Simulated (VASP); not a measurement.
# AlCr₂: crystal structure

AlCr₂ in the tetragonal space group I4/mmm, with a = 2.990 Å and c = 8.747 Å. Cell and atoms were relaxed with r²SCAN in VASP.

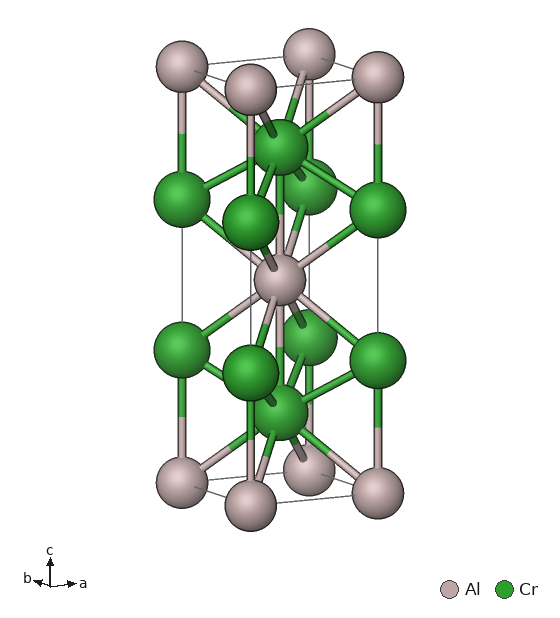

Around each Al lie ten Cr, eight at 2.64 Å and two at 2.79 Å. Around each Cr lie four Cr, 2.43 Å away.

The conventional cell holds 2 formula units in 78.2 Å³, which makes a density of 5.56 g/cm³.

Cost of the run (VASP, cell relaxation, r2SCAN, spin-polarised, AlCr2, 3 atoms, k-mesh 16×16×16, cutoff 450 eV): 9.9 min of wall time on 4 MPI ranks of Intel Xeon 6975P-C (Granite Rapids), shared host.
